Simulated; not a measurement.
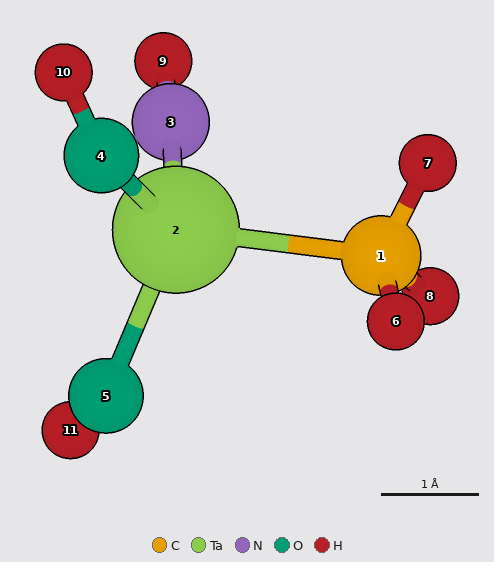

*The input geometry (ball-and-stick view, seen at a tilt; atoms are numbered from 1 in the order of the input). Sticks mark near contacts.*

## CH$_{6}$NO$_{2}$Ta: molecular dynamics (part 1 of 2)

The run: molecular dynamics of CH$_{6}$NO$_{2}$Ta, SMILES [CH3][Ta](=[NH])([OH])[OH]. Method and program: RKS r2SCAN/def2-SVP.

The geometry comes from this level: PBE0-D4/def2-TZVP. Figures and captions count atoms from 1; the log counts them from 0 in places.

## Input
```yaml
crystal:
  periodic: [false, false, false]
  atoms:
    - {symbol: C, position_ang: [-1.562419, 0.443565, -0.367194]}
    - {symbol: Ta, position_ang: [0.508963, -0.112941, -0.058600]}
    - {symbol: N, position_ang: [0.601147, -0.483651, 1.667337]}
    - {symbol: O, position_ang: [1.580413, 1.395958, -0.527556]}
    - {symbol: O, position_ang: [0.854533, -1.646320, -1.142111]}
    - {symbol: H, position_ang: [-1.735450, 0.698209, -1.419489]}
    - {symbol: H, position_ang: [-1.833503, 1.308255, 0.245325]}
    - {symbol: H, position_ang: [-2.234801, -0.375457, -0.096143]}
    - {symbol: H, position_ang: [0.699362, -0.704178, 2.643063]}
    - {symbol: H, position_ang: [2.133955, 1.974456, -0.004651]}
    - {symbol: H, position_ang: [1.053200, -2.554896, -0.919581]}
basis:
  gaussian: {orbitals: def2-SVP}
hamiltonian: {xc: {name: r2SCAN}}
md: {timestep: 1 fs, n_steps: 30, ensemble: nvt_nose_hoover, temperature: 700, initial_velocities: maxwell_boltzmann, seed: 563}
```

Command:
```bash
dft run in.yaml --threads 4 --pin off --events-out ev --progress --plain --max-ram 10444MiB
```

## What the program printed
```
Functional definition: r2SCAN
  name "r2SCAN"
  cite "Furness, Kaplan, Ning, Perdew & Sun, J. Phys. Chem. Lett. 11, 8208 (2020) doi:10.1021/acs.jpclett.0c02405"
  cite "Furness, Kaplan, Ning, Perdew & Sun, J. Phys. Chem. Lett. 11, 9248 (2020) doi:10.1021/acs.jpclett.0c03077"
  parent r2scan
  parameter k0 = 0.174
  parameter k1 = 0.065
  parameter a1 = 4.9479
  exchange = r2scan_x(k0 = k0, k1 = k1, a1 = a1)
  correlation = r2scan_c
1268 factors; their error is unknown
mean field evaluation 1: about -8243.1561 eV, gradient 1.1e2 eV
mean field evaluation 2: about -8109.6354 eV, gradient 2.5e2 eV
mean field evaluation 4: about -8265.3912 eV, gradient 2.5e1 eV
mean field evaluation 8: about -8266.7164 eV, gradient 4.1e-1 eV
mean field evaluation 16: about -8266.6712 eV, gradient 6.4e-4 eV
mean field -8266.67124461 eV, -303.7945648885 hartree, gradient 1.3e-5 eV, S^2 0.000000; 0 other end points of the search recorded, 0 dependent functions left out
the calculation of the forces begins
reference -8266.67126700 eV, -303.7945657112 hartree; 24, 24 occupied and 94, 94 virtual orbitals, 1268 factors
md step     0: t =     0.00 fs  T =   700.0 K  F+E_penalty+E_count = -8266.67124461 eV  E_kin = 0.814338 eV  conserved = -8265.85690662 eV  (31 SCF iters)
these checks for a lower state are left out or cut short: starts, cluster_reference, orbital_swaps, neighbouring_geometries, increment
1268 factors; their error is unknown
mean field -8266.62718929 eV, -303.7929458851 hartree, gradient 9.6e-6 eV, S^2 0.000000; 0 other end points of the search recorded, 0 dependent functions left out
the calculation of the forces begins
reference -8266.62721162 eV, -303.7929467060 hartree; 24, 24 occupied and 94, 94 virtual orbitals, 1268 factors
md step     1: t =     1.00 fs  T =   666.2 K  F+E_penalty+E_count = -8266.62718929 eV  E_kin = 0.775064 eV  conserved = -8265.85212647 eV  (33 SCF iters)
[... from here on the SCF iterations and repeated set-up lines of each step are left out, up to the last step ...]
md step     2: t =     2.00 fs  T =   589.4 K  F+E_penalty+E_count = -8266.53282606 eV  E_kin = 0.685676 eV  conserved = -8265.84716004 eV  (33 SCF iters)
md step     3: t =     3.00 fs  T =   526.9 K  F+E_penalty+E_count = -8266.46101687 eV  E_kin = 0.612957 eV  conserved = -8265.84809704 eV  (32 SCF iters)
md step     4: t =     4.00 fs  T =   480.7 K  F+E_penalty+E_count = -8266.40740046 eV  E_kin = 0.559262 eV  conserved = -8265.84822964 eV  (32 SCF iters)
md step     5: t =     5.00 fs  T =   448.6 K  F+E_penalty+E_count = -8266.36913991 eV  E_kin = 0.521909 eV  conserved = -8265.84740578 eV  (32 SCF iters)
md step     6: t =     6.00 fs  T =   435.6 K  F+E_penalty+E_count = -8266.35535910 eV  E_kin = 0.506789 eV  conserved = -8265.84886038 eV  (33 SCF iters)
md step     7: t =     7.00 fs  T =   425.0 K  F+E_penalty+E_count = -8266.34539308 eV  E_kin = 0.494451 eV  conserved = -8265.85138331 eV  (33 SCF iters)
md step     8: t =     8.00 fs  T =   393.4 K  F+E_penalty+E_count = -8266.30714394 eV  E_kin = 0.457715 eV  conserved = -8265.85005171 eV  (33 SCF iters)
md step     9: t =     9.00 fs  T =   362.2 K  F+E_penalty+E_count = -8266.26525648 eV  E_kin = 0.421365 eV  conserved = -8265.84471908 eV  (32 SCF iters)
md step    10: t =    10.00 fs  T =   386.6 K  F+E_penalty+E_count = -8266.29386410 eV  E_kin = 0.449747 eV  conserved = -8265.84519095 eV  (33 SCF iters)
md step    11: t =    11.00 fs  T =   456.9 K  F+E_penalty+E_count = -8266.38310046 eV  E_kin = 0.531512 eV  conserved = -8265.85298304 eV  (34 SCF iters)
md step    12: t =    12.00 fs  T =   487.6 K  F+E_penalty+E_count = -8266.42150306 eV  E_kin = 0.567296 eV  conserved = -8265.85600014 eV  (34 SCF iters)
md step    13: t =    13.00 fs  T =   438.7 K  F+E_penalty+E_count = -8266.35943277 eV  E_kin = 0.510396 eV  conserved = -8265.85125396 eV  (34 SCF iters)
md step    14: t =    14.00 fs  T =   360.9 K  F+E_penalty+E_count = -8266.26274068 eV  E_kin = 0.419867 eV  conserved = -8265.84549247 eV  (33 SCF iters)
md step    15: t =    15.00 fs  T =   324.4 K  F+E_penalty+E_count = -8266.21862495 eV  E_kin = 0.377359 eV  conserved = -8265.84426763 eV  (33 SCF iters)
md step    16: t =    16.00 fs  T =   343.8 K  F+E_penalty+E_count = -8266.24543479 eV  E_kin = 0.399946 eV  conserved = -8265.84890606 eV  (33 SCF iters)
md step    17: t =    17.00 fs  T =   364.9 K  F+E_penalty+E_count = -8266.27466019 eV  E_kin = 0.424550 eV  conserved = -8265.85401092 eV  (33 SCF iters)
md step    18: t =    18.00 fs  T =   333.6 K  F+E_penalty+E_count = -8266.23572396 eV  E_kin = 0.388076 eV  conserved = -8265.85206491 eV  (33 SCF iters)
md step    19: t =    19.00 fs  T =   274.3 K  F+E_penalty+E_count = -8266.16001068 eV  E_kin = 0.319158 eV  conserved = -8265.84575700 eV  (33 SCF iters)
md step    20: t =    20.00 fs  T =   258.5 K  F+E_penalty+E_count = -8266.13959129 eV  E_kin = 0.300695 eV  conserved = -8265.84426537 eV  (33 SCF iters)
md step    21: t =    21.00 fs  T =   302.0 K  F+E_penalty+E_count = -8266.19493914 eV  E_kin = 0.351295 eV  conserved = -8265.84954584 eV  (33 SCF iters)
md step    22: t =    22.00 fs  T =   350.5 K  F+E_penalty+E_count = -8266.25332882 eV  E_kin = 0.407730 eV  conserved = -8265.85216400 eV  (33 SCF iters)
md step    23: t =    23.00 fs  T =   370.4 K  F+E_penalty+E_count = -8266.27356569 eV  E_kin = 0.430918 eV  conserved = -8265.84998979 eV  (33 SCF iters)
md step    24: t =    24.00 fs  T =   378.3 K  F+E_penalty+E_count = -8266.28081908 eV  E_kin = 0.440095 eV  conserved = -8265.84891524 eV  (32 SCF iters)
md step    25: t =    25.00 fs  T =   387.6 K  F+E_penalty+E_count = -8266.29120225 eV  E_kin = 0.450927 eV  conserved = -8265.84937802 eV  (33 SCF iters)
md step    26: t =    26.00 fs  T =   399.6 K  F+E_penalty+E_count = -8266.30261369 eV  E_kin = 0.464844 eV  conserved = -8265.84785255 eV  (33 SCF iters)
md step    27: t =    27.00 fs  T =   428.3 K  F+E_penalty+E_count = -8266.33498300 eV  E_kin = 0.498317 eV  conserved = -8265.84782429 eV  (32 SCF iters)
md step    28: t =    28.00 fs  T =   467.7 K  F+E_penalty+E_count = -8266.38379687 eV  E_kin = 0.544100 eV  conserved = -8265.85206138 eV  (32 SCF iters)
md step    29: t =    29.00 fs  T =   472.3 K  F+E_penalty+E_count = -8266.38945228 eV  E_kin = 0.549503 eV  conserved = -8265.85361945 eV  (32 SCF iters)
these checks for a lower state are left out or cut short: starts, cluster_reference, orbital_swaps, neighbouring_geometries, increment
1268 factors; their error is unknown
mean field -8266.32971171 eV, -303.7820137858 hartree, gradient 2.4e-5 eV, S^2 0.000000; 0 other end points of the search recorded, 0 dependent functions left out
the calculation of the forces begins
reference -8266.32973351 eV, -303.7820145871 hartree; 24, 24 occupied and 94, 94 virtual orbitals, 1268 factors
1268 factors; their error is unknown
mean field evaluation 256: about -8112.6374 eV, gradient 2.5e2 eV
mean field -8266.32971171 eV, -303.7820137858 hartree, gradient 2.5e-5 eV, S^2 0.000000; 1 other end points of the search recorded, 0 dependent functions left out
the calculation of the forces begins
reference -8266.32973351 eV, -303.7820145871 hartree; 24, 24 occupied and 94, 94 virtual orbitals, 1268 factors
md step    30: t =    30.00 fs  T =   425.5 K  F+E_penalty+E_count = -8266.32971171 eV  E_kin = 0.494997 eV  conserved = -8265.84967001 eV  (32 SCF iters)
```

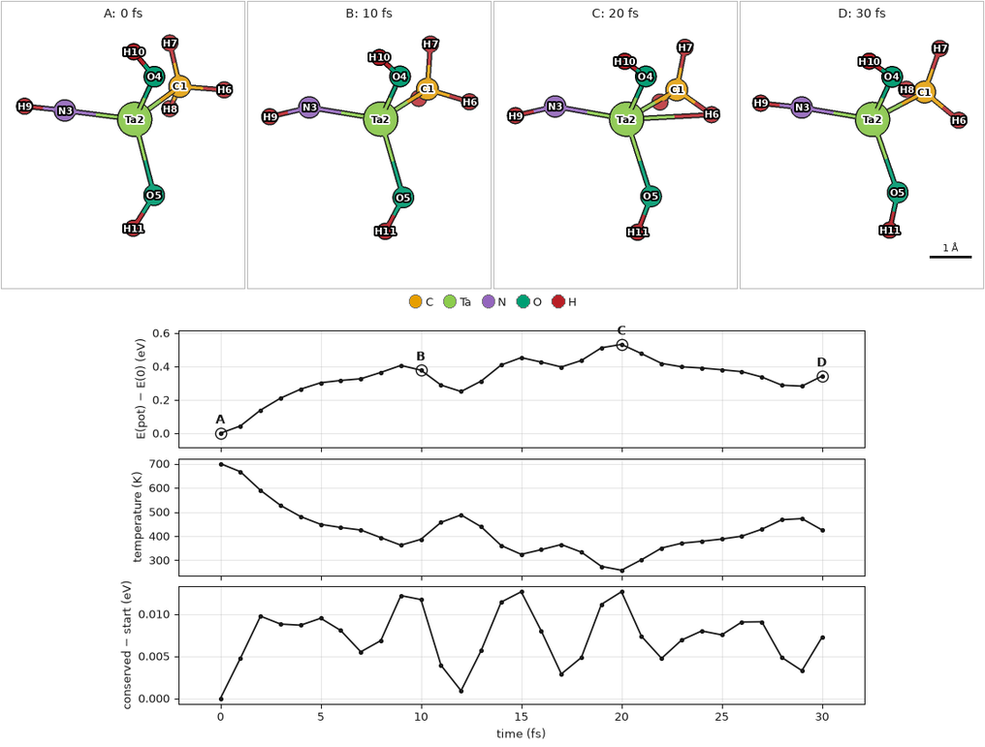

*Frames of the molecular dynamics (ball-and-stick, seen at a tilt) above the curves, on which the letters mark them.*

The trajectory kept here has 31 frames over 30 fs. The temperature starts at 700 K, ranges from 258 to 700 K and averages 368 K over the second half. The potential energy ends 0.342 eV above its first value. The conserved quantity stays within 0.013 eV. After an unweighted best fit of the last frame on the first, the root-mean-square displacement is 0.40 Å, and H6 has moved furthest (0.68 Å).

```
Total energy: -8266.32973351 eV, -303.7820145871 hartree
Atom 0 at    -1.533833     0.387424    -0.537828 Å, force     0.628621     1.906181     0.578716 eV/Å
Atom 1 at     0.499141    -0.123217    -0.036176 Å, force     0.193563     1.284761    -0.717478 eV/Å
Atom 2 at     0.736014    -0.403764     1.697128 Å, force    -0.239322    -0.257592     0.364322 eV/Å
Atom 3 at     1.583544     1.385191    -0.507433 Å, force     0.164030    -0.083574    -0.062372 eV/Å
Atom 4 at     0.774095    -1.547601    -1.236786 Å, force     1.074935    -1.839664    -0.639429 eV/Å
Atom 5 at    -1.666022    -0.016026    -1.528077 Å, force    -0.333075    -0.255374    -0.843326 eV/Å
Atom 6 at    -1.770525     1.487545    -0.530808 Å, force     0.582247    -0.420624    -0.377746 eV/Å
Atom 7 at    -2.289100     0.068482     0.128328 Å, force    -1.216731    -1.173715     0.939926 eV/Å
Atom 8 at     0.952388    -0.604153     2.657121 Å, force     0.077999    -0.150908     0.432714 eV/Å
Atom 9 at     2.338423     1.777009    -0.048194 Å, force    -0.198053     0.034020    -0.018775 eV/Å
Atom 10 at     1.293031    -2.358996    -1.452618 Å, force    -0.734214     0.956489     0.343447 eV/Å
Dipole moment:     0.375590    -0.193523     0.009062 e Å
```

## Trajectory as extended XYZ (Å, eV, eV/Å), 19 of the 31 frames kept, from step=0 to step=30
```
11
Properties=species:S:1:pos:R:3:forces:R:3 step=0 time_fs=0.0 energy=-8266.67124 temperature=700.0
C    -1.5624    0.4436   -0.3672    0.3422  -0.0929   0.0570
Ta    0.5090   -0.1129   -0.0586   -0.2433   0.1685  -0.5466
N     0.6011   -0.4837    1.6673   -0.0101  -0.0481   0.2506
O     1.5804    1.3960   -0.5276   -0.0784  -0.0012  -0.1751
O     0.8545   -1.6463   -1.1421   -0.0543   0.0995  -0.1550
H    -1.7354    0.6982   -1.4195   -0.0377   0.0705  -0.3041
H    -1.8335    1.3083    0.2453   -0.0946   0.2608   0.1860
H    -2.2348   -0.3755   -0.0961   -0.2145  -0.2420   0.0842
H     0.6994   -0.7042    2.6431    0.0432  -0.0903   0.3959
H     2.1340    1.9745   -0.0047    0.2557   0.2812   0.1730
H     1.0532   -2.5549   -0.9196    0.0918  -0.4060   0.0342
11
Properties=species:S:1:pos:R:3:forces:R:3 step=2 time_fs=2.0 energy=-8266.53283 temperature=589.4
C    -1.5431    0.4355   -0.3751   -1.9118  -0.8012  -0.6871
Ta    0.5078   -0.1123   -0.0565   -0.0640  -0.3601  -0.4685
N     0.6087   -0.4698    1.6784   -0.0400   0.0794  -0.6792
O     1.5796    1.3947   -0.5253    0.5278   0.5742   0.3187
O     0.8511   -1.6549   -1.1624   -0.4217   1.7319  -0.0725
H    -1.7415    0.6606   -1.4831    0.2714  -0.2598   1.0799
H    -1.8898    1.3109    0.1855    0.2248   0.4677   0.1342
H    -2.3471   -0.3384   -0.0528    1.2971   0.6925  -0.5561
H     0.7425   -0.7621    2.6186    0.0997  -0.2119   0.9759
H     2.1808    1.9641   -0.0094   -0.3772  -0.3249  -0.3404
H     1.0800   -2.5396   -0.9631    0.3938  -1.5879   0.2952
11
Properties=species:S:1:pos:R:3:forces:R:3 step=3 time_fs=3.0 energy=-8266.46102 temperature=526.9
C    -1.5354    0.4305   -0.3799   -2.7020  -0.6001  -0.6562
Ta    0.5072   -0.1120   -0.0555    0.0347  -0.5667  -0.4457
N     0.6124   -0.4628    1.6833    0.0561  -0.1246  -0.2530
O     1.5796    1.3945   -0.5240    0.6392   0.6436   0.3781
O     0.8491   -1.6578   -1.1727   -0.2356   1.0644   0.2517
H    -1.7413    0.6386   -1.5021    0.3536  -0.3052   1.3316
H    -1.9156    1.3189    0.1578    0.4662   0.3117  -0.0181
H    -2.3878   -0.3116   -0.0378    1.7021   0.7306  -0.7123
H     0.7655   -0.7941    2.6204    0.0113  -0.0142   0.4200
H     2.2003    1.9556   -0.0155   -0.5042  -0.4146  -0.4083
H     1.0987   -2.5540   -0.9807    0.1785  -0.7249   0.1122
11
Properties=species:S:1:pos:R:3:forces:R:3 step=5 time_fs=5.0 energy=-8266.36914 temperature=448.6
C    -1.5267    0.4195   -0.3907   -3.1474   0.2858  -0.0892
Ta    0.5060   -0.1115   -0.0535    0.2156  -0.8718  -0.3903
N     0.6200   -0.4492    1.6929    0.3185  -0.7141   0.7437
O     1.5807    1.3952   -0.5207    0.1883   0.1874   0.0021
O     0.8447   -1.6622   -1.1926    0.3131  -0.5897   0.8533
H    -1.7305    0.5862   -1.5025    0.3366  -0.2113   0.8758
H    -1.9514    1.3419    0.1007    0.9245  -0.0558  -0.2599
H    -2.4193   -0.2386   -0.0284    1.6328   0.1546  -0.6279
H     0.8105   -0.8557    2.6292   -0.2523   0.5633  -0.8273
H     2.2257    1.9277   -0.0384   -0.1006  -0.0202  -0.0388
H     1.1381   -2.5924   -1.0148   -0.4291   1.2719  -0.2414
```

Time and hardware: the run behind this (11 atoms in its input) took 26 s of wall time on 4 threads of AMD EPYC 9R45. The host was shared, so the time is rough. The program was a development build.
